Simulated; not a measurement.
# Atoms in TaSe₃

TaSe₃, monoclinic, space group P2₁/m (No. 11), with a = 9.745 Å, b = 3.430 Å, c = 10.316 Å and β = 106.4°. This is the relaxed structure, by LDA.

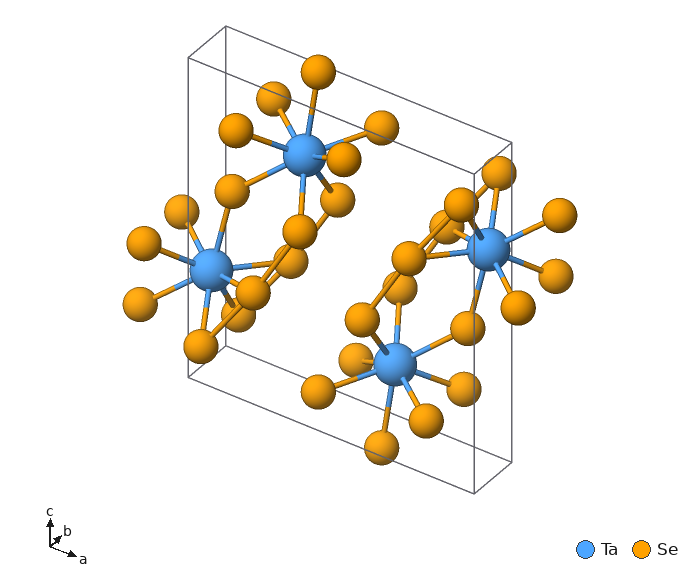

The frame is the conventional cell. Atoms beyond the cell are drawn where they complete the neighbours of those inside.

Around each Ta lie eight Se, 2.59–2.77 Å away. The bonds drawn link the atoms into layers; none run from one layer to the next.

With 4 formula units in a cell of 330.7 Å³ the density is 8.39 g/cm³.

Cost of the run (cell relaxation, LDA, TaSe3, 16 atoms, k-mesh 4×11×4, cutoff 420 eV): 7.3 min of wall time on 4 threads of Arm Neoverse V2, shared host.
